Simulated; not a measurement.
System: EuMnSbF, space group P4/nmm.

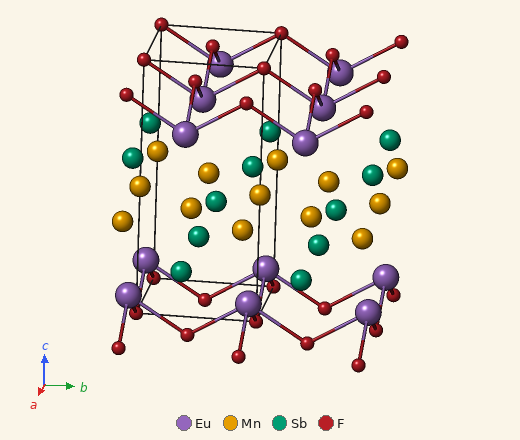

The structure (europium purple, manganese orange, antimony teal, fluorine red). 2×2×1 cells are drawn. Some periodic images of atoms are drawn too.

```yaml
crystal:
  lattice:
    - [4.31203, 0.00000, 0.00000]
    - [0.00000, 4.31203, 0.00000]
    - [0.00000, 0.00000, 9.43557]
  atoms:
    - { symbol: Eu, position: [0.50000, 0.00000, 0.13954] }
    - { symbol: Eu, position: [0.00000, 0.50000, 0.86046] }
    - { symbol: Mn, position: [0.00000, 0.00000, 0.50000] }
    - { symbol: Mn, position: [0.50000, 0.50000, 0.50000] }
    - { symbol: Sb, position: [0.00000, 0.50000, 0.31903] }
    - { symbol: Sb, position: [0.50000, 0.00000, 0.68097] }
    - { symbol: F, position: [0.50000, 0.50000, 0.00000] }
    - { symbol: F, position: [0.00000, 0.00000, 0.00000] }
```

Level of theory: LDA with U = 4.8 eV on Eu f; plane-wave spin-polarised DFT, collinear, default PAW files, self-consistent single point. Settings: cutoff 420 eV, 10×10×6 k-mesh, Fermi-Dirac occupations, smearing width 0.1 eV, initial order ferro ++++, supercell matrix ([1, 0, 0], [0, 1, 0], [0, 0, 1]), start orbitals atoms, PAW set soft 2, starting moments 7 7 3.5 3.5 0 0 0 0 μB. The run is spin-polarised. Functional: LDA with U = 4.8 eV on Eu f. The cell is a database entry; whether it is the phase that this substance takes at low temperature was not checked, so the results belong to this structure alone. This state has no gap, for one spin at least. The 4f shell is half filled, so it carries no orbital moment to first order.

In doubt: warnings of the run leave room for a lower electronic state, so energies may not be the lowest and differences between runs may mislead.

Question: What does the calculation give for the site moment?

By Hund's rule a half-filled 4f shell holds seven parallel spins, so Eu carries about 7 μB. The site moments add up to 6.37 μB, near the cell's 6.40 μB; the rest lies between the atoms. Symmetry leaves 4 kinds of site among the 8 atoms, and equivalent atoms carry values of equal size. Of the site moment by atom, the largest in size is 6.74 μB, on Eu1.

Site moment by atom:

```tsv
atom	site moment (μB)
Eu1	6.74
Eu2	6.74
Mn3	-3.57
Mn4	-3.57
Sb5	0.03
Sb6	0.03
F7	-0.01
F8	-0.01
```

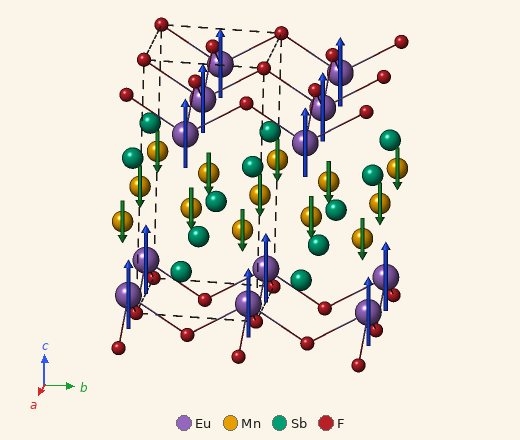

Site moment as arrows, the longest 6.74 μB. Up and down stand for the sign. Arrows give size and sign along the axis of quantisation, drawn up and down the page. The two directions have two colours. 2×2×1 cells are drawn.

Measured cost: 5.1 min on 4 threads of Arm Neoverse V1, shared host (SCF, LDA+U, spin-polarised, EuMnSbF, 8 atoms, k-mesh 10×10×6, cutoff 420 eV).

[Logs and program files are shortened in this print: banners, set-up blocks, solver, clock and traceback lines can be left out without a mark of their own.]

[Logs are printed without paths, hosts, clocks, repeated set-up lines and the standing remarks that a program may print on its own settings, such as how far it seeks lower states.]

[Hosts, paths, dates, database ids (printed as entryN), source tags and the programs' standing remarks are cut or masked in the printed files.]

[Where a cell is said to come from a database of computed structures, the database is the Materials Project.]
